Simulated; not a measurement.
# Fermi-contact shifts in LiCrP2O7

Wanted: contact shifts and dipolar anisotropies of 7Li, 31P and 17O in paramagnetic LiCrP2O7 at 330 K.

Method: DFT, PBEsol+U, plane-wave PAW, default files (PAW set soft_2), collinear spin, scalar-relativistic.

## Step 1: The starting structure

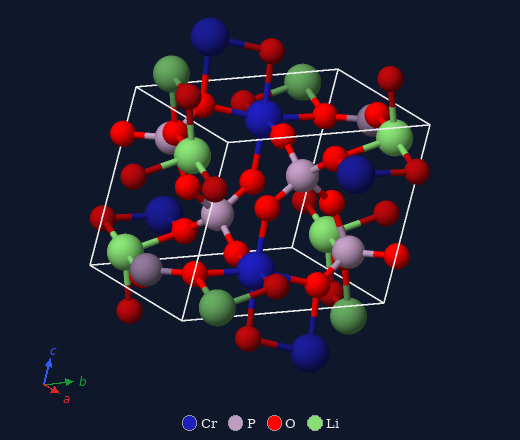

The cell as given, slightly off an axis (chromium blue, phosphorus pink, oxygen red, lithium green). Some periodic images of atoms are drawn too.

The cell is a computed entry of the Materials Project; it need not be the form that is stable at ambient conditions. The atoms were relaxed beforehand at this level of theory at fixed cell, with all moments parallel.

## Step 2: The ferromagnetic state

The hyperfine field is read from the state with all Cr moments parallel, which stands for the saturated paramagnet. A Hubbard U holds the open shell closer to the ion than the plain functional does, which changes how much spin reaches the ligands.

File input.yaml:

```yaml
crystal:
  lattice:
    - [6.322982, 0.0, 0.0]
    - [0.856853, 6.286116, 0.0]
    - [2.695644, 0.185134, 6.27902]
  atoms:
    - { symbol: Cr, position: [0.9079963002, 0.359023156, 0.2152378789], spin: 3.0 }
    - { symbol: Cr, position: [0.0920036998, 0.640976844, 0.7847621211], spin: 3.0 }
    - { symbol: P, position: [0.7846818105, 0.8704453133, 0.2323422714] }
    - { symbol: P, position: [0.2153181895, 0.1295546867, 0.7676577286] }
    - { symbol: P, position: [0.6541194436, 0.6072238996, 0.6453153466] }
    - { symbol: P, position: [0.3458805564, 0.3927761004, 0.3546846534] }
    - { symbol: O, position: [0.0629357107, 0.9620316146, 0.7604800238] }
    - { symbol: O, position: [0.780494921, 0.6843920224, 0.7718270532] }
    - { symbol: O, position: [0.9484551077, 0.6683407969, 0.1176541301] }
    - { symbol: O, position: [0.4020947545, 0.5931522398, 0.789584051] }
    - { symbol: O, position: [0.5979052455, 0.4068477602, 0.210415949] }
    - { symbol: O, position: [0.7782677309, 0.4055681844, 0.5220258929] }
    - { symbol: O, position: [0.6488664984, 0.7951871482, 0.4723781684] }
    - { symbol: O, position: [0.0515448923, 0.3316592031, 0.8823458699] }
    - { symbol: O, position: [0.219505079, 0.3156079776, 0.2281729468] }
    - { symbol: O, position: [0.3511335016, 0.2048128518, 0.5276218316] }
    - { symbol: O, position: [0.9370642893, 0.0379683854, 0.2395199762] }
    - { symbol: O, position: [0.3906274954, 0.0498640234, 0.8599870986] }
    - { symbol: O, position: [0.6093725046, 0.9501359766, 0.1400129014] }
    - { symbol: O, position: [0.2217322691, 0.5944318156, 0.4779741071] }
    - { symbol: Li, position: [0.2943791106, 1.0038396149, 0.1643658797] }
    - { symbol: Li, position: [0.7056208894, -0.0038396149, 0.8356341203] }
magnetization:
  spin_polarized: true
kpoints:
  mp_grid: { grid: [4, 4, 4] }
scf:
  lower_state_search: "off"
  occupations: { method: fermi_dirac, width: 0.02 }
hamiltonian:
  xc: pbesol
  hubbard: [{ species: Cr, l: d, u_eff: 3.7 }]
output:
  efg:
    contact_densities: true
    quadrupole_moments_barn: { Cr: -0.15, O: -0.02558, Li: -0.0401 }
  forces: false
  write_density: true
  write_potential: true
  elf: true
  volumetric_format: npy
```

On the command line:

```bash
$ dft run input.yaml --threads 8 --pin off --max-ram 16384MiB --backend cpu --events-out ev --progress --plain --runs-dir out
```

Numbers of over 12 decimals in the logs are rounded to 6 here.

The program printed:

```text
[a pick of lines, long numbers rounded; other set-up, energy and force rows are left out]
Functional definition: PBEsol
Crystal: 22 atoms, lattice volume = 249.572 Å³
Basis set: ecut = 420 eV, 4883 PW (Γ)
Symmetry: 2 space group operations
Magnetic group: BNS 2.4 (UNI 4), of the structure as read, at distance tolerance 6.3e-5 Å
k-points: 36 of 64
Functional: x = pbesol(κ = 0.804, μ = 0.123457), c = pbesol(β = 0.046)
SCF iter   1: F=—  HF=-17932.160799 eV  |F-HF|=—  |Δ(HF+E_count)|=         —  Δρ=7.48e-2 (↑7.48e-2 ↓4.81e-2)  dr2=3.75e1  dr2_m=2.44e0  M=6.000 μB ∫|m|=7.683 μB  β_m=0.30  ethr=3.10e-3  ⟨swp⟩=7.0  Hψ=31027  notcnv=0  defer=103
preconditioner: auto → Resta (q_TF=auto, 2.472 Å⁻¹)  ε∞=3.9  [insulator: Δε(μ)=0.117 eV  Ē_g=15.099 eV  σ=0.020 eV  W_gap=0.87  n_scr=66 (ndim 8)  ℏωp=25.5 eV  f_vac=0.045  D(μ)=0.46/eV (n_scr^D=0)  ε∞_Penn≈3.9]
SCF iter   2: F=—  HF=-17926.201158 eV  |F-HF|=—  |Δ(HF+E_count)|=    5.96e0  Δρ=3.39e-2 (↑3.39e-2 ↓3.27e-2)  dr2=9.03e0  dr2_m=5.61e-1  M=6.000 μB ∫|m|=7.063 μB  β_m=0.30  ethr=3.10e-3  ⟨swp⟩=3.5  Hψ=14042  notcnv=0  defer=1245
SCF iter   3: F=—  HF=-17925.208731 eV  |F-HF|=—  |Δ(HF+E_count)|=   9.92e-1  Δρ=2.06e-2 (↑2.06e-2 ↓1.79e-2)  dr2=1.78e0  dr2_m=2.71e-1  M=6.000 μB ∫|m|=6.987 μB  β_m=0.30  ethr=3.10e-3  ⟨swp⟩=2.7  Hψ=10370  notcnv=0  defer=1252
SCF iter   4: F=—  HF=-17925.521494 eV  |F-HF|=—  |Δ(HF+E_count)|=   3.13e-1  Δρ=1.45e-2 (↑1.45e-2 ↓1.35e-2)  dr2=1.00e0  dr2_m=1.16e-1  M=6.000 μB ∫|m|=6.874 μB  β_m=0.65  ethr=1.29e-3  ⟨swp⟩=2.9  Hψ=8622  notcnv=0  defer=1273
SCF iter   5: F=—  HF=-17926.044170 eV  |F-HF|=—  |Δ(HF+E_count)|=   5.23e-1  Δρ=6.23e-3 (↑6.23e-3 ↓5.08e-3)  dr2=2.54e-1  dr2_m=4.67e-3  M=6.000 μB ∫|m|=6.658 μB  β_m=0.56  ethr=7.26e-4  ⟨swp⟩=2.8  Hψ=11117  notcnv=0  defer=1283
SCF iter   6: F=—  HF=-17925.992812 eV  |F-HF|=—  |Δ(HF+E_count)|=   5.14e-2  Δρ=2.33e-3 (↑2.33e-3 ↓1.12e-3)  dr2=2.29e-2  dr2_m=4.24e-3  M=6.000 μB ∫|m|=6.580 μB  β_m=0.67  ethr=1.84e-4  ⟨swp⟩=3.1  Hψ=12605  notcnv=0  defer=1283
SCF iter   7: F=—  HF=-17926.001218 eV  |F-HF|=—  |Δ(HF+E_count)|=   8.41e-3  Δρ=9.26e-4 (↑5.39e-4 ↓9.26e-4)  dr2=3.94e-3  dr2_m=5.05e-4  M=6.000 μB ∫|m|=6.546 μB  β_m=0.77  ethr=1.66e-5  ⟨swp⟩=2.8  Hψ=10516  notcnv=0  defer=1283
SCF iter   8: F=—  HF=-17926.004215 eV  |F-HF|=—  |Δ(HF+E_count)|=   3.00e-3  Δρ=3.71e-4 (↑3.71e-4 ↓3.04e-4)  dr2=1.05e-3  dr2_m=1.94e-5  M=6.000 μB ∫|m|=6.527 μB  β_m=0.73  ethr=2.85e-6  ⟨swp⟩=2.1  Hψ=10346  notcnv=0  defer=1283
SCF iter   9: F=—  HF=-17926.004484 eV  |F-HF|=—  |Δ(HF+E_count)|=   2.69e-4  Δρ=7.64e-5 (↑7.64e-5 ↓7.15e-5)  dr2=6.39e-5  dr2_m=9.08e-7  M=6.000 μB ∫|m|=6.520 μB  β_m=0.78  ethr=7.59e-7  ⟨swp⟩=2.0  Hψ=9996  notcnv=0  defer=1283
SCF iter  10: F=—  HF=-17926.004370 eV  |F-HF|=—  |Δ(HF+E_count)|=   1.14e-4  Δρ=4.36e-5 (↑4.36e-5 ↓4.04e-5)  dr2=1.71e-5  dr2_m=1.63e-7  M=6.000 μB ∫|m|=6.519 μB  β_m=0.82  ethr=4.63e-8  ⟨swp⟩=2.6  Hψ=10355  notcnv=0  defer=1283
SCF iter  11: F=—  HF=-17926.004382 eV  |F-HF|=—  |Δ(HF+E_count)|=   1.22e-5  Δρ=1.84e-5 (↑1.67e-5 ↓1.84e-5)  dr2=3.08e-6  dr2_m=8.19e-8  M=6.000 μB ∫|m|=6.519 μB  β_m=0.87  ethr=1.24e-8  ⟨swp⟩=2.0  Hψ=9841  notcnv=0  defer=1283
SCF iter  12: F=—  HF=-17926.004384 eV  |F-HF|=—  |Δ(HF+E_count)|=   2.61e-6  Δρ=1.18e-5 (↑1.18e-5 ↓8.56e-6)  dr2=8.67e-7  dr2_m=1.91e-8  M=6.000 μB ∫|m|=6.520 μB  β_m=0.83  ethr=2.24e-9  ⟨swp⟩=2.2  Hψ=9834  notcnv=0  defer=1283
SCF iter  13: F=—  HF=-17926.004384 eV  |F-HF|=—  |Δ(HF+E_count)|=   2.69e-8  Δρ=6.21e-6 (↑6.21e-6 ↓4.62e-6)  dr2=2.30e-7  dr2_m=4.23e-9  M=6.000 μB ∫|m|=6.520 μB  β_m=0.82  ethr=6.29e-10  ⟨swp⟩=2.4  Hψ=9931  notcnv=0  defer=1283
SCF iter  14: F=-17926.004384 eV  HF=-17926.004384 eV  |F-HF|=4.82e-9  |Δ(HF+E_count)|=   1.77e-8  Δρ=1.19e-6 (↑1.19e-6 ↓7.79e-7)  dr2=6.84e-9  dr2_m=4.66e-10  M=6.000 μB ∫|m|=6.520 μB  ethr=7.25e-11  ⟨swp⟩=15.0  Hψ=33492  notcnv=0
SCF 1 converged in 14 iterations: F = -17926.004384 eV  dr2 = 6.84e-9
SCF converged after 14 iterations
Magnetization: 6.0000 μB (72.0000 up, 66.0000 down)
Absolute magnetization: 6.5333 μB (∫|ρ↑−ρ↓|, with the PAW one-centre terms)
Per-site moments (μB) at R_I (Å): [(2.446604, 0.806874), (2.446604, 0.806874), (0.0021515, 0.616262), (0.0021515, 0.616262), (0.00284176, 0.626238), (0.00284176, 0.626238), (-0.010298, 0.636718), (-0.010758, 0.631620), (-0.028056, 0.651315), (-0.00533389, 0.626238), (-0.00533389, 0.626238), (-0.0056717, 0.631392), (0.000772569, 0.656334), (-0.028056, 0.651315), (-0.010758, 0.631620), (0.000772569, 0.656334), (-0.010298, 0.636718), (0.00156313, 0.616262), (0.00156313, 0.616262), (-0.0056717, 0.631392), (0.000299174, 0.790768), (0.000299174, 0.790768)]
Free energy (F): -17926.004384 eV
Fermi energy:    5.872099 eV
--- PAW observables at the nuclei: V_zz in 10²¹ V/m², potentials from the cell's mean, atoms counted from 1 ---
  atom   1  Cr V_zz =    -3.112350   η = 0.3643   by run symmetry: allowed   C_q = +11.2884 MHz
            electrostatic potential = -2852.599740 V   contact ρ = 76138.185709 e/Å³   contact ρ_s (e/Å³): all electrons -2.713103, valence +3.068153
  atom   2  Cr V_zz =    -3.112350   η = 0.3643   by run symmetry: allowed   C_q = +11.2884 MHz
            electrostatic potential = -2852.599740 V   contact ρ = 76138.185709 e/Å³   contact ρ_s (e/Å³): all electrons -2.713103, valence +3.068153
  atom   3  P  V_zz =    +4.860420   η = 0.7923   by run symmetry: allowed
            electrostatic potential = -1488.561369 V   contact ρ = 15949.769755 e/Å³   contact ρ_s (e/Å³): all electrons +0.205400, valence +0.201036
  atom   4  P  V_zz =    +4.860420   η = 0.7923   by run symmetry: allowed
            electrostatic potential = -1488.561369 V   contact ρ = 15949.769755 e/Å³   contact ρ_s (e/Å³): all electrons +0.205400, valence +0.201036
  atom   5  P  V_zz =    +6.115795   η = 0.1787   by run symmetry: allowed
            electrostatic potential = -1488.671530 V   contact ρ = 15949.440218 e/Å³   contact ρ_s (e/Å³): all electrons +0.166097, valence +0.163384
  atom   6  P  V_zz =    +6.115795   η = 0.1787   by run symmetry: allowed
            electrostatic potential = -1488.671530 V   contact ρ = 15949.440218 e/Å³   contact ρ_s (e/Å³): all electrons +0.166097, valence +0.163384
  atom   7  O  V_zz =    +9.810158   η = 0.3795   by run symmetry: allowed   C_q = -6.0678 MHz
            electrostatic potential = -619.787156 V   contact ρ = 2142.226002 e/Å³   contact ρ_s (e/Å³): all electrons -0.113792, valence -0.130844
  atom   8  O  V_zz =   +10.481902   η = 0.3108   by run symmetry: allowed   C_q = -6.4833 MHz
            electrostatic potential = -620.073324 V   contact ρ = 2141.906485 e/Å³   contact ρ_s (e/Å³): all electrons -0.174881, valence -0.190677
  atom   9  O  V_zz =    -9.288825   η = 0.9855   by run symmetry: allowed   C_q = +5.7453 MHz
            electrostatic potential = -619.258623 V   contact ρ = 2142.132631 e/Å³   contact ρ_s (e/Å³): all electrons -0.224167, valence -0.274821
  atom  10  O  V_zz =   +10.690611   η = 0.2332   by run symmetry: allowed   C_q = -6.6124 MHz
            electrostatic potential = -620.268911 V   contact ρ = 2142.263967 e/Å³   contact ρ_s (e/Å³): all electrons -0.191018, valence -0.193988
  atom  11  O  V_zz =   +10.690611   η = 0.2332   by run symmetry: allowed   C_q = -6.6124 MHz
            electrostatic potential = -620.268911 V   contact ρ = 2142.263967 e/Å³   contact ρ_s (e/Å³): all electrons -0.191018, valence -0.193988
  atom  12  O  V_zz =   +10.010519   η = 0.5533   by run symmetry: allowed   C_q = -6.1917 MHz
            electrostatic potential = -620.068588 V   contact ρ = 2142.681611 e/Å³   contact ρ_s (e/Å³): all electrons -0.146936, valence -0.152521
  atom  13  O  V_zz =   +13.912508   η = 0.2944   by run symmetry: allowed   C_q = -8.6052 MHz
            electrostatic potential = -618.882936 V   contact ρ = 2140.899657 e/Å³   contact ρ_s (e/Å³): all electrons +0.057386, valence +0.057103
  atom  14  O  V_zz =    -9.288825   η = 0.9855   by run symmetry: allowed   C_q = +5.7453 MHz
            electrostatic potential = -619.258623 V   contact ρ = 2142.132631 e/Å³   contact ρ_s (e/Å³): all electrons -0.224167, valence -0.274821
  atom  15  O  V_zz =   +10.481902   η = 0.3108   by run symmetry: allowed   C_q = -6.4833 MHz
            electrostatic potential = -620.073324 V   contact ρ = 2141.906485 e/Å³   contact ρ_s (e/Å³): all electrons -0.174881, valence -0.190677
  atom  16  O  V_zz =   +13.912508   η = 0.2944   by run symmetry: allowed   C_q = -8.6052 MHz
            electrostatic potential = -618.882936 V   contact ρ = 2140.899657 e/Å³   contact ρ_s (e/Å³): all electrons +0.057386, valence +0.057103
  atom  17  O  V_zz =    +9.810158   η = 0.3795   by run symmetry: allowed   C_q = -6.0678 MHz
            electrostatic potential = -619.787156 V   contact ρ = 2142.226002 e/Å³   contact ρ_s (e/Å³): all electrons -0.113792, valence -0.130844
  atom  18  O  V_zz =    +8.496759   η = 0.2631   by run symmetry: allowed   C_q = -5.2554 MHz
            electrostatic potential = -620.652398 V   contact ρ = 2142.524698 e/Å³   contact ρ_s (e/Å³): all electrons +0.016965, valence +0.020107
  atom  19  O  V_zz =    +8.496759   η = 0.2631   by run symmetry: allowed   C_q = -5.2554 MHz
            electrostatic potential = -620.652398 V   contact ρ = 2142.524698 e/Å³   contact ρ_s (e/Å³): all electrons +0.016965, valence +0.020107
  atom  20  O  V_zz =   +10.010519   η = 0.5533   by run symmetry: allowed   C_q = -6.1917 MHz
            electrostatic potential = -620.068588 V   contact ρ = 2142.681611 e/Å³   contact ρ_s (e/Å³): all electrons -0.146936, valence -0.152521
  atom  21  Li V_zz =    -0.113811   η = 0.7250   by run symmetry: allowed   C_q = +0.1104 MHz
            electrostatic potential = -168.627078 V   contact ρ = 92.954110 e/Å³   contact ρ_s (e/Å³): all electrons +0.005315, valence +0.005223
  atom  22  Li V_zz =    -0.113811   η = 0.7250   by run symmetry: allowed   C_q = +0.1104 MHz
            electrostatic potential = -168.627078 V   contact ρ = 92.954110 e/Å³   contact ρ_s (e/Å³): all electrons +0.005315, valence +0.005223
--- Band table (eV; the first three rows and the last of 72) ---
  k-point 0 ↑: bands = ["-67.8054", "-67.8036", "-39.2702", "-39.2608", "-39.2375", "-39.2240", "-39.1784", "-39.1770", "-37.5359", "-37.5186", "-16.8459", "-16.5445", "-15.3864", "-15.3432", "-14.3291", "-14.0096", "-13.6270", "-13.5902", "-13.4122", "-13.2973", "-13.2388", "-13.2085", "-13.1354", "-13.1138", "-5.5726", "-5.5562", "-3.9021", "-2.7446", "-2.4982", "-2.4822", "-1.6852", "-1.4918", "-1.2551", "-1.2161" [...]
  k-point 1 ↑: bands = ["-67.8054", "-67.8036", "-39.2702", "-39.2608", "-39.2375", "-39.2240", "-39.1784", "-39.1770", "-37.5359", "-37.5186", "-16.8085", "-16.5627", "-15.4815", "-15.3300", "-14.2376", "-14.0272", "-13.6416", "-13.5902", "-13.4069", "-13.2850", "-13.2501", "-13.2090", "-13.1342", "-13.1064", "-5.6837", "-5.5491", "-3.7179", "-2.9449", "-2.5500", "-2.2837", "-1.6722", "-1.5258", "-1.3769", "-1.1184" [...]
  k-point 2 ↑: bands = ["-67.8054", "-67.8037", "-39.2702", "-39.2608", "-39.2375", "-39.2240", "-39.1784", "-39.1770", "-37.5359", "-37.5186", "-16.7604", "-16.5903", "-15.5605", "-15.3266", "-14.1137", "-14.0829", "-13.6548", "-13.5969", "-13.3961", "-13.2800", "-13.2467", "-13.2201", "-13.1287", "-13.1021", "-5.7736", "-5.5538", "-3.3891", "-3.2665", "-2.5277", "-2.2010", "-1.5906", "-1.5661", "-1.4208", "-1.2191" [...]
  k-point 35 ↓: bands = ["-64.7482", "-64.7462", "-37.5344", "-37.5173", "-36.2802", "-36.2797", "-36.2409", "-36.2183", "-36.1728", "-36.1707", "-16.6986", "-16.6147", "-15.4279", "-15.3656", "-14.1383", "-14.0948", "-13.8200", "-13.6175", "-13.3875", "-13.3361", "-13.1976", "-13.1832", "-13.1129", "-13.0905", "-5.5986", "-5.5151", "-3.1669", "-2.4571", "-2.0862", "-1.9996", "-1.8254", "-1.1298", "-1.0837", "-0.9165 [...]
Occupation matrices written to <dir>
```

Wall time 29 s (8 threads of Arm Neoverse V2, shared host); peak memory 2.2 GiB; 3.4 min of CPU time.

The cell holds 6.00 μB on 2 Cr, so S = 1.50. The contact field is B = (2μ₀/3) μB ρ_s, 7.769 T for 1 e/Å³, and A_iso = γB/(2πS) sums over all ions. The valence part leaves out the polarisation of the shells that the files keep in the core (H has none; for Li and Na most or all inner electrons count as valence):

```
site  atom  atoms in cell                                         links to Cr  field (T)  valence part (T)  A_iso (MHz)
  Li    21              2                 1 Cr through links of 95 to 98° (2)     0.0413            0.0406        0.456
P(1)     3              2  3 Cr through links of 123 to 126° (2) and 133° (1)       1.60              1.56         18.4
P(2)     5              2  3 Cr through links of 130° (1) and 139 to 141° (2)       1.29              1.27         14.8
O(1)     7              2                            bonded to 1 Cr at 2.02 Å     -0.884             -1.02         3.40
O(2)     8              2                            bonded to 1 Cr at 1.99 Å      -1.36             -1.48         5.23
O(3)     9              2                    bonded to 2 Cr at 2.04 to 2.10 Å      -1.74             -2.14         6.70
O(4)    10              2                            bonded to 1 Cr at 1.96 Å      -1.48             -1.51         5.71
O(5)    12              2                            bonded to 1 Cr at 1.96 Å      -1.14             -1.19         4.39
O(6)    13              2                                  no Cr within 3.2 Å      0.446             0.444        -1.72
O(7)    18              2                                  no Cr within 3.2 Å      0.132             0.156       -0.507
```

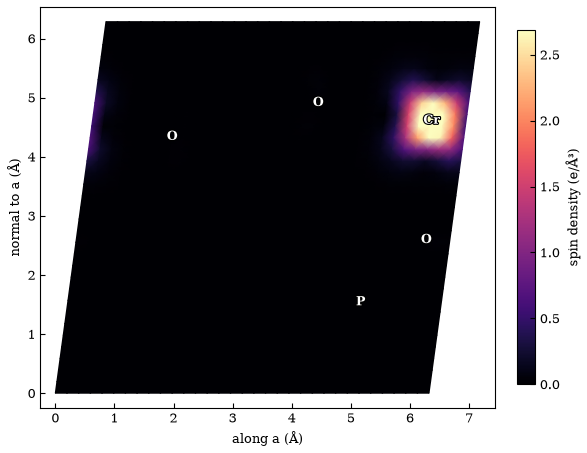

Spin density in the ab plane at fractional z = 0.210, with atoms of Cr and P and O within 0.2 Å of it. The map starts off the cell's origin, so that atoms lie inside it.

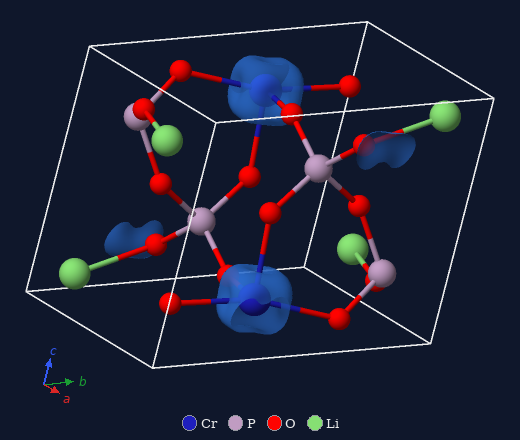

Surface of spin density = 0.32 e/Å³, which holds about 70 % of the integral of its size.

## Step 3: One ion reversed at a time

Above the ordering point the moments are not free: their couplings set the Weiss constant, which scales every shift. Reversing one ion measures these couplings, and shows at once how much of each shift that ion sends.

input.yaml, as its differences from that of step 2:

```diff
@@ -6,4 +6,4 @@
   atoms:
-    - { symbol: Cr, position: [0.9079963002, 0.359023156, 0.2152378789], spin: 3.0 }
-    - { symbol: Cr, position: [0.0920036998, 0.640976844, 0.7847621211], spin: 3.0 }
+    - { symbol: Cr, position: [0.9079963002, 0.359023156, 0.2152378789], spin: -2.4 }
+    - { symbol: Cr, position: [0.0920036998, 0.640976844, 0.7847621211], spin: 2.4 }
     - { symbol: P, position: [0.7846818105, 0.8704453133, 0.2323422714] }
@@ -43,5 +43 @@
   forces: false
-  write_density: true
-  write_potential: true
-  elf: true
-  volumetric_format: npy
```

The program printed:

```text
[a pick of lines, long numbers rounded; other set-up, energy and force rows are left out]
[...]
atom   1  Cr V_zz =    -3.103004   η = 0.3492   by run symmetry: allowed   C_q = +11.2545 MHz
[...]
atom   2  Cr V_zz =    -3.103006   η = 0.3492   by run symmetry: allowed   C_q = +11.2546 MHz
[...]
atom   3  P  V_zz =    +4.860386   η = 0.7906   by run symmetry: allowed
[...]
atom   4  P  V_zz =    +4.860386   η = 0.7906   by run symmetry: allowed
[...]
atom   5  P  V_zz =    +6.120176   η = 0.1774   by run symmetry: allowed
[...]
atom   6  P  V_zz =    +6.120175   η = 0.1774   by run symmetry: allowed
[...]
atom   7  O  V_zz =    +9.804390   η = 0.3797   by run symmetry: allowed   C_q = -6.0642 MHz
[...]
atom   8  O  V_zz =   +10.483331   η = 0.3093   by run symmetry: allowed   C_q = -6.4842 MHz
[...]
atom   9  O  V_zz =    -9.298561   η = 0.9754   by run symmetry: allowed   C_q = +5.7514 MHz
[...]
atom  12  O  V_zz =    +9.996380   η = 0.5506   by run symmetry: allowed   C_q = -6.1830 MHz
[...]
atom  13  O  V_zz =   +13.916597   η = 0.2937   by run symmetry: allowed   C_q = -8.6077 MHz
[...]
atom  14  O  V_zz =    -9.298562   η = 0.9754   by run symmetry: allowed   C_q = +5.7514 MHz
[...]
atom  15  O  V_zz =   +10.483331   η = 0.3093   by run symmetry: allowed   C_q = -6.4842 MHz
[...]
atom  16  O  V_zz =   +13.916596   η = 0.2937   by run symmetry: allowed   C_q = -8.6077 MHz
[...]
atom  17  O  V_zz =    +9.804390   η = 0.3797   by run symmetry: allowed   C_q = -6.0642 MHz
[...]
atom  18  O  V_zz =    +8.496116   η = 0.2631   by run symmetry: allowed   C_q = -5.2550 MHz
[...]
atom  19  O  V_zz =    +8.496116   η = 0.2631   by run symmetry: allowed   C_q = -5.2550 MHz
[...]
atom  20  O  V_zz =    +9.996381   η = 0.5506   by run symmetry: allowed   C_q = -6.1830 MHz
[...]
atom  21  Li V_zz =    -0.113825   η = 0.7254   by run symmetry: allowed   C_q = +0.1104 MHz
[...]
atom  22  Li V_zz =    -0.113825   η = 0.7254   by run symmetry: allowed   C_q = +0.1104 MHz
[...]
Occupation matrices written to <dir>
```

The job ended after 42 s (8 threads; peak memory 2.2 GiB).

[end of part 1 of 2]

[Logs are printed without paths, hosts, clocks, repeated set-up lines and the standing remarks that a program may print on its own settings, such as how far it seeks lower states.]

[Hosts, paths, dates, database ids (printed as entryN), source tags and the programs' standing remarks are cut or masked in the printed files.]
